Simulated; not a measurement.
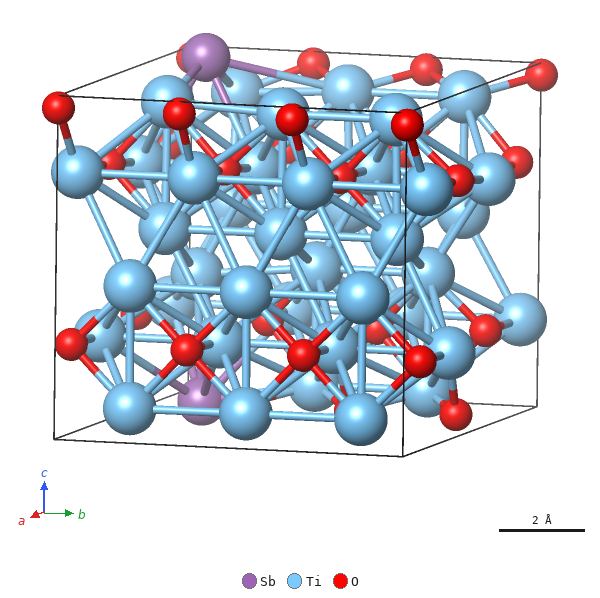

Figure 1. The input geometry (ball-and-stick view of the cell of the calculation, seen slightly off an axis). An atom can appear more than once, as a periodic image.

# Single-point calculation, with input and output: Ti35SbO18 (charge +1) (part 1 of 3)

Ti35SbO18 (defect cell, 54 atoms in the cell, total charge +1), computed with DFT PBE, scalar-relativistic, plane waves, PAW, spin-polarised.

The structure derives from a Materials Project entry.

The input:
```yaml
crystal:
  lattice:
    - [9.299102, 0.0, 0.0]
    - [0.0, 8.81314, 0.0]
    - [-0.284697, 0.0, 8.198192]
  atoms:
    - { symbol: Sb, position: [0.3321578206, 0.1667394761, 0.0226258216], spin: 0.2 }
    - { symbol: Ti, position: [0.3728988553, 0.5048983397, 0.0923718778] }
    - { symbol: Ti, position: [0.3729075281, 0.8285310365, 0.0923676876] }
    - { symbol: Ti, position: [0.8712181116, 0.1667134795, 0.079824471] }
    - { symbol: Ti, position: [0.8771141642, 0.5017257049, 0.0824999003] }
    - { symbol: Ti, position: [0.8771066562, 0.831690536, 0.082502582] }
    - { symbol: Ti, position: [0.1307306857, 0.166703279, 0.5667182006] }
    - { symbol: Ti, position: [0.1260648269, 0.5033329321, 0.5753149837] }
    - { symbol: Ti, position: [0.1260639968, 0.8301062977, 0.5753290366] }
    - { symbol: Ti, position: [0.6223447451, 0.1667114231, 0.5677689423] }
    - { symbol: Ti, position: [0.6255603434, 0.5001852398, 0.5696628977] }
    - { symbol: Ti, position: [0.6255557955, 0.8332700477, 0.5696654973] }
    - { symbol: Ti, position: [0.0915271517, 0.166715867, 0.8852317315] }
    - { symbol: Ti, position: [0.1351818941, 0.4998348861, 0.9128227278] }
    - { symbol: Ti, position: [0.1351778323, 0.8335906507, 0.9128278546] }
    - { symbol: Ti, position: [0.6151923911, 0.1667130528, 0.9348288797] }
    - { symbol: Ti, position: [0.6328945389, 0.5048699027, 0.9187603515] }
    - { symbol: Ti, position: [0.6329048548, 0.8285638298, 0.918766265] }
    - { symbol: Ti, position: [0.376396341, 0.1667199121, 0.399018628] }
    - { symbol: Ti, position: [0.3721611983, 0.5069854761, 0.4329423907] }
    - { symbol: Ti, position: [0.3721557636, 0.8264508291, 0.4329481525] }
    - { symbol: Ti, position: [0.8779300069, 0.1667077035, 0.4372826714] }
    - { symbol: Ti, position: [0.8776955334, 0.499907617, 0.4358218734] }
    - { symbol: Ti, position: [0.8776896038, 0.8335239746, 0.4358267544] }
    - { symbol: Ti, position: [0.3799919747, -0.0002151292, 0.7174620712] }
    - { symbol: Ti, position: [0.3800046318, 0.3336578182, 0.7174426493] }
    - { symbol: Ti, position: [0.3830061538, 0.6667226389, 0.7310439258] }
    - { symbol: Ti, position: [0.8450027691, -5.22217e-05, 0.7551100743] }
    - { symbol: Ti, position: [0.8449754762, 0.333479507, 0.7551173268] }
    - { symbol: Ti, position: [0.8577720845, 0.6667147918, 0.7563349165] }
    - { symbol: Ti, position: [0.1202281175, -0.0050094535, 0.27084186] }
    - { symbol: Ti, position: [0.1202270478, 0.3384625283, 0.2709056925] }
    - { symbol: Ti, position: [0.116600694, 0.6667133781, 0.2721731157] }
    - { symbol: Ti, position: [0.6525503091, -0.0045119631, 0.251023348] }
    - { symbol: Ti, position: [0.6525404819, 0.3379167507, 0.2510128617] }
    - { symbol: Ti, position: [0.6526873344, 0.6667077932, 0.2506948917] }
    - { symbol: O, position: [0.33647982, -0.0208470977, 0.2691168925], spin: 0.2 }
    - { symbol: O, position: [0.3364778591, 0.354282172, 0.26912223], spin: 0.2 }
    - { symbol: O, position: [0.3330725773, 0.6667149799, 0.2594873941] }
    - { symbol: O, position: [0.8811394108, 0.0009404422, 0.2591783877] }
    - { symbol: O, position: [0.8811576743, 0.3324769388, 0.2591612569] }
    - { symbol: O, position: [0.8817604448, 0.6667167976, 0.2607617008] }
    - { symbol: O, position: [0.1615515116, -0.0044005941, 0.7343243581] }
    - { symbol: O, position: [0.1615765147, 0.3378258839, 0.7343188073] }
    - { symbol: O, position: [0.1667959004, 0.6667152609, 0.7454337824] }
    - { symbol: O, position: [0.6171506794, 0.0013644721, 0.7473228602] }
    - { symbol: O, position: [0.617135935, 0.3320613658, 0.7473154154] }
    - { symbol: O, position: [0.6232831337, 0.66672361, 0.7410086351] }
    - { symbol: O, position: [-0.0209776711, -0.0063797226, -0.0388717452] }
    - { symbol: O, position: [-0.0210048279, 0.3398117127, -0.0389388976] }
    - { symbol: O, position: [-0.0122216361, 0.6667059471, -0.0381348002] }
    - { symbol: O, position: [0.5343920585, -0.0274501687, 0.0534547775], spin: 0.2 }
    - { symbol: O, position: [0.5344029114, 0.3608936729, 0.053476954], spin: 0.2 }
    - { symbol: O, position: [0.5251632273, 0.6667131934, 0.0476176553] }
magnetization:
  spin_polarized: true
total_charge: 1
basis:
  ecutwfc: 420
  fft_grid_basis: typed
kpoints:
  mp_grid: { grid: [1, 2, 2] }
hamiltonian:
  xc: pbe
  pseudopotentials: { kind: paw }
scf:
  occupations: { method: gaussian, width: 0.05 }
output:
  forces: true
  stress: false
  eigenvalues: true
  bader: true
  write_density: true
  volumetric_format: npy
  populations: true
```

Run on 8 threads of Arm Neoverse V2, 24 GiB of memory available, shared host.

Run as:
```bash
dft run input.yaml --threads 8 --pin off --max-ram 16384MiB --backend cpu --events-out ev --progress --plain --runs-dir out
```

Output:
```
Engine: dft, aarch64-unknown-linux-gnu
Pseudopotentials: kind: paw
Pseudopotential: Sb, paw, valence charge 15, recommended cutoff 420 eV (normal), Sb.paw
Pseudopotential: Ti, paw, valence charge 12, recommended cutoff 420 eV (normal), Ti.paw
Pseudopotential: O, paw, valence charge 6, recommended cutoff 420 eV (normal), O.paw
Functional definition: PBE
  parameter kappa = 0.804
  parameter beta = 0.06672455060314922
  exchange = pbe_x(kappa = kappa, mu = beta*pi^2/3)
  correlation = pbe_c(beta = beta)
Crystal: 54 atoms, lattice volume = 671.877 Å³
Basis set: ecut = 420 eV, 13157 PW (Γ), exchange–correlation on 128×120×120 points (8 copies of the dense FFT grid, shifted against one another)
Bands: 326, of which v1, the nominal top of the filled ones, is band 271 counted from 1 (270 counted from 0)
Symmetry: 1 space group operations
Space group: P1 (ITA 1), of the structure as read, at distance tolerance 8.8e-5 Å
Magnetic group: BNS 1.1 (UNI 1), of the structure as read, at distance tolerance 8.8e-5 Å
k-points: 4
Non-local potential: Sb, projectors of the file, l = 0: 2, l = 1: 2, l = 2: 2, l = 3: 2
Non-local potential: Ti, projectors of the file, l = 0: 3, l = 1: 2, l = 2: 3, l = 3: 1
Non-local potential: O, projectors of the file, l = 0: 2, l = 1: 2, l = 2: 1
PAW form: soft (Blöchl's): semilocal exchange-correlation on the pseudo side does not see the compensation charge
PAW one-centre angular grid: Sb, 590 points (default); XC on 64 Gauss nodes
PAW one-centre angular grid: Ti, 590 points (default); XC on 64 Gauss nodes
PAW one-centre angular grid: O, 110 points (default); XC on 64 Gauss nodes
Initial density: superposition of atomic densities (chi_scale 0.1, normalization cell, long waves 16 % of neutral atoms scaled as one to the charged cell's electrons (reshape's long-wave potential 1.16 eV rms, cloud 2.26 Å wide))
Starting moments: Σ|m| = 1 μB on 5 of 54 sites
Initial wavefunctions: pseudopotential atomic-orbital guess
Functional: x = pbe(κ = 0.804, μ = 0.2195149727645171), c = pbe(β = 0.06672455060314922)
SCF iter   1: F=—  HF=-104354.772803 eV  |F-HF|=—  |Δ(HF+E_count)|=         —  Δρ=1.17e-1 (↑1.17e-1 ↓1.14e-1)  dr2=1.75e3  dr2_m=7.72e-2  M=0.064 μB ∫|m|=0.332 μB  β_m=0.30  ethr=3.10e-3  ⟨swp⟩=7.6  Hψ=11038  notcnv=0  defer=6
Mixer restart at iter 1: flushing history
preconditioner: auto → Kerker (q_TF=auto, 2.632 Å⁻¹)  [metal: Δε(μ)=0.039 eV  Ē_g=6.924 eV  σ=0.050 eV  W_gap=0.42  n_scr=212 (ndim 8)  ℏωp=23.2 eV  f_vac=0.000  D(μ)=33.16/eV (n_scr^D=298)]
spin=Collinear: Kerker preconditioning applied to the charge; magnetization (m = ρ↑ − ρ↓) channel mixes plain (no charge-response kernel on spin).
SCF iter   2: F=—  HF=-104275.470498 eV  |F-HF|=—  |Δ(HF+E_count)|=    7.93e1  Δρ=4.66e-2 (↑4.66e-2 ↓4.48e-2)  dr2=2.29e2  dr2_m=5.59e-2  M=0.019 μB ∫|m|=0.200 μB  β_m=0.31  ethr=3.10e-3  ⟨swp⟩=4.1  Hψ=5735  notcnv=0  defer=344
preconditioner: auto → Resta (q_TF=auto, 2.632 Å⁻¹)  ε∞=11.2  [insulator: Δε(μ)=0.056 eV  Ē_g=7.138 eV  σ=0.050 eV  W_gap=0.55  n_scr=212 (ndim 8)  ℏωp=22.7 eV  f_vac=0.000  D(μ)=22.57/eV (n_scr^D=166)  ε∞_Penn≈11.2]
spin=Collinear: Resta preconditioning applied to the charge; magnetization (m = ρ↑ − ρ↓) channel mixes plain (no charge-response kernel on spin).
SCF iter   3: F=—  HF=-104253.620360 eV  |F-HF|=—  |Δ(HF+E_count)|=    2.19e1  Δρ=2.90e-2 (↑2.90e-2 ↓2.90e-2)  dr2=8.65e1  dr2_m=3.12e-2  M=0.013 μB ∫|m|=0.136 μB  β_m=0.35  ethr=3.10e-3  ⟨swp⟩=4.8  Hψ=5418  notcnv=0  defer=343
SCF iter   4: F=—  HF=-104247.238685 eV  |F-HF|=—  |Δ(HF+E_count)|=    6.38e0  Δρ=1.77e-2 (↑1.71e-2 ↓1.77e-2)  dr2=3.39e1  dr2_m=1.21e-2  M=0.002 μB ∫|m|=0.098 μB  β_m=0.39  ethr=3.10e-3  ⟨swp⟩=4.4  Hψ=4117  notcnv=0  defer=350
SCF iter   5: F=—  HF=-104246.754385 eV  |F-HF|=—  |Δ(HF+E_count)|=   4.84e-1  Δρ=9.81e-3 (↑9.65e-3 ↓9.81e-3)  dr2=4.31e0  dr2_m=6.72e-4  M=-0.007 μB ∫|m|=0.048 μB  β_m=0.39  ethr=3.10e-3  ⟨swp⟩=4.6  Hψ=3784  notcnv=0  defer=350
SCF iter   6: F=—  HF=-104246.979145 eV  |F-HF|=—  |Δ(HF+E_count)|=   2.25e-1  Δρ=5.89e-3 (↑5.88e-3 ↓5.89e-3)  dr2=1.88e0  dr2_m=1.64e-4  M=-0.009 μB ∫|m|=0.033 μB  β_m=0.41  ethr=7.95e-4  ⟨swp⟩=4.8  Hψ=3569  notcnv=0  defer=370
SCF iter   7: F=—  HF=-104247.045408 eV  |F-HF|=—  |Δ(HF+E_count)|=   6.63e-2  Δρ=3.44e-3 (↑3.41e-3 ↓3.44e-3)  dr2=5.06e-1  dr2_m=7.41e-5  M=-0.008 μB ∫|m|=0.026 μB  β_m=0.45  ethr=3.47e-4  ⟨swp⟩=4.0  Hψ=3137  notcnv=0  defer=358
SCF iter   8: F=—  HF=-104247.052653 eV  |F-HF|=—  |Δ(HF+E_count)|=   7.25e-3  Δρ=1.93e-3 (↑1.91e-3 ↓1.93e-3)  dr2=2.28e-1  dr2_m=1.24e-5  M=-0.006 μB ∫|m|=0.016 μB  β_m=0.42  ethr=9.33e-5  ⟨swp⟩=2.8  Hψ=3682  notcnv=0  defer=358
SCF iter   9: F=—  HF=-104247.025176 eV  |F-HF|=—  |Δ(HF+E_count)|=   2.75e-2  Δρ=8.59e-4 (↑8.59e-4 ↓8.55e-4)  dr2=4.33e-2  dr2_m=1.30e-6  M=-0.005 μB ∫|m|=0.012 μB  β_m=0.41  ethr=4.20e-5  ⟨swp⟩=2.0  Hψ=3183  notcnv=0  defer=358
SCF iter  10: F=—  HF=-104247.029931 eV  |F-HF|=—  |Δ(HF+E_count)|=   4.75e-3  Δρ=4.28e-4 (↑4.28e-4 ↓4.27e-4)  dr2=7.46e-3  dr2_m=7.88e-7  M=-0.005 μB ∫|m|=0.009 μB  β_m=0.46  ethr=7.99e-6  ⟨swp⟩=2.5  Hψ=3344  notcnv=0  defer=348
SCF iter  11: F=—  HF=-104247.035001 eV  |F-HF|=—  |Δ(HF+E_count)|=   5.07e-3  Δρ=3.19e-4 (↑3.16e-4 ↓3.19e-4)  dr2=4.84e-3  dr2_m=4.17e-7  M=-0.004 μB ∫|m|=0.007 μB  β_m=0.47  ethr=1.38e-6  ⟨swp⟩=2.0  Hψ=3278  notcnv=0  defer=348
SCF iter  12: F=—  HF=-104247.037192 eV  |F-HF|=—  |Δ(HF+E_count)|=   2.19e-3  Δρ=1.32e-4 (↑1.32e-4 ↓1.30e-4)  dr2=7.59e-4  dr2_m=1.94e-7  M=-0.003 μB ∫|m|=0.005 μB  β_m=0.51  ethr=8.92e-7  ⟨swp⟩=2.0  Hψ=2940  notcnv=0  defer=348
SCF iter  13: F=—  HF=-104247.037415 eV  |F-HF|=—  |Δ(HF+E_count)|=   2.23e-4  Δρ=1.12e-4 (↑1.12e-4 ↓1.12e-4)  dr2=6.71e-4  dr2_m=9.69e-8  M=-0.002 μB ∫|m|=0.004 μB  β_m=0.45  ethr=1.40e-7  ⟨swp⟩=2.0  Hψ=3128  notcnv=0  defer=348
SCF iter  14: F=—  HF=-104247.037367 eV  |F-HF|=—  |Δ(HF+E_count)|=   4.85e-5  Δρ=4.61e-5 (↑4.47e-5 ↓4.61e-5)  dr2=1.01e-4  dr2_m=5.22e-8  M=-0.002 μB ∫|m|=0.003 μB  β_m=0.46  ethr=1.24e-7  ⟨swp⟩=2.0  Hψ=2994  notcnv=0  defer=348
SCF iter  15: F=—  HF=-104247.037358 eV  |F-HF|=—  |Δ(HF+E_count)|=   8.54e-6  Δρ=3.45e-5 (↑3.45e-5 ↓3.32e-5)  dr2=6.27e-5  dr2_m=3.15e-8  M=-0.002 μB ∫|m|=0.003 μB  β_m=0.43  ethr=1.87e-8  ⟨swp⟩=2.0  Hψ=3144  notcnv=0  defer=348
SCF iter  16: F=—  HF=-104247.037535 eV  |F-HF|=—  |Δ(HF+E_count)|=   1.77e-4  Δρ=2.01e-5 (↑2.01e-5 ↓1.90e-5)  dr2=2.08e-5  dr2_m=2.16e-8  M=-0.001 μB ∫|m|=0.002 μB  β_m=0.45  ethr=1.16e-8  ⟨swp⟩=2.1  Hψ=4646  notcnv=0  defer=348
SCF iter  17: F=—  HF=-104247.037544 eV  |F-HF|=—  |Δ(HF+E_count)|=   8.17e-6  Δρ=1.01e-5 (↑9.92e-6 ↓1.01e-5)  dr2=3.76e-6  dr2_m=1.48e-8  M=-0.001 μB ∫|m|=0.002 μB  β_m=0.56  ethr=3.84e-9  ⟨swp⟩=2.0  Hψ=2919  notcnv=0  defer=348
SCF iter  18: F=—  HF=-104247.037547 eV  |F-HF|=—  |Δ(HF+E_count)|=   3.72e-6  Δρ=9.55e-6 (↑9.55e-6 ↓8.98e-6)  dr2=5.80e-6  dr2_m=9.03e-9  M=-0.001 μB ∫|m|=0.002 μB  β_m=0.56  ethr=6.93e-10  ⟨swp⟩=2.0  Hψ=3464  notcnv=0  defer=348
SCF iter  19: F=—  HF=-104247.037548 eV  |F-HF|=—  |Δ(HF+E_count)|=   5.59e-7  Δρ=4.36e-6 (↑3.78e-6 ↓4.36e-6)  dr2=9.50e-7  dr2_m=5.80e-9  M=-0.001 μB ∫|m|=0.001 μB  β_m=0.57  ethr=6.93e-10  ⟨swp⟩=2.0  Hψ=3020  notcnv=0  defer=348
SCF iter  20: F=—  HF=-104247.037548 eV  |F-HF|=—  |Δ(HF+E_count)|=   8.12e-9  Δρ=4.55e-6 (↑4.55e-6 ↓4.19e-6)  dr2=1.06e-6  dr2_m=3.71e-9  M=-0.001 μB ∫|m|=0.001 μB  β_m=0.45  ethr=1.75e-10  ⟨swp⟩=2.0  Hψ=3464  notcnv=0  defer=348
SCF iter  21: F=—  HF=-104247.037548 eV  |F-HF|=—  |Δ(HF+E_count)|=   1.15e-7  Δρ=1.19e-6 (↑1.19e-6 ↓1.18e-6)  dr2=4.68e-8  dr2_m=2.54e-9  M=-0.001 μB ∫|m|=0.001 μB  β_m=0.49  ethr=1.75e-10  ⟨swp⟩=2.0  Hψ=2994  notcnv=0  defer=348
SCF iter  22: F=—  HF=-104247.037548 eV  |F-HF|=—  |Δ(HF+E_count)|=   5.91e-8  Δρ=9.37e-7 (↑9.37e-7 ↓8.95e-7)  dr2=3.52e-8  dr2_m=1.75e-9  M=-0.000 μB ∫|m|=0.001 μB  β_m=0.53  ethr=8.63e-12  ⟨swp⟩=15.5  Hψ=15160  notcnv=0
SCF iter  23: F=—  HF=-104247.037548 eV  |F-HF|=—  |Δ(HF+E_count)|=   1.14e-9  Δρ=7.78e-7 (↑7.75e-7 ↓7.78e-7)  dr2=2.71e-8  dr2_m=1.20e-9  M=-0.000 μB ∫|m|=0.001 μB  β_m=0.50  ethr=6.49e-12  ⟨swp⟩=3.0  Hψ=5138  notcnv=0
SCF iter  24: F=—  HF=-104247.037548 eV  |F-HF|=—  |Δ(HF+E_count)|=  1.16e-10  Δρ=5.51e-7 (↑5.51e-7 ↓5.30e-7)  dr2=1.10e-8  dr2_m=7.66e-10  M=-0.000 μB ∫|m|=0.001 μB  β_m=0.48  ethr=5.00e-12  ⟨swp⟩=2.0  Hψ=4780  notcnv=0
SCF iter  25: F=—  HF=-104247.037548 eV  |F-HF|=—  |Δ(HF+E_count)|=  5.82e-11  Δρ=3.80e-7 (↑3.28e-7 ↓3.80e-7)  dr2=2.93e-9  dr2_m=5.42e-10  M=-0.000 μB ∫|m|=0.000 μB  β_m=0.56  ethr=2.04e-12  ⟨swp⟩=2.0  Hψ=4810  notcnv=0
SCF iter  26: F=-104247.037548 eV  HF=-104247.037548 eV  |F-HF|=1.11e-9  |Δ(HF+E_count)|=  6.26e-10  Δρ=2.71e-7 (↑2.71e-7 ↓2.58e-7)  dr2=1.39e-9  dr2_m=2.77e-10  M=-0.000 μB ∫|m|=0.000 μB  ethr=1.00e-12  ⟨swp⟩=2.0  Hψ=4700  notcnv=0
SCF 1 converged in 26 iterations: F = -104247.037548 eV  dr2 = 1.39e-9
  greatest PAW one-centre occupation: 0.999 electrons in one spin orbital (limit 2), on the Ti atom at site 18 (counted from 0), in its partial waves of l = 0
```

The run behind this (54 atoms in its input) took 2.6 min of wall time on 8 threads of Arm Neoverse V2. The machine was shared, so the time is rough. The program was a development build.
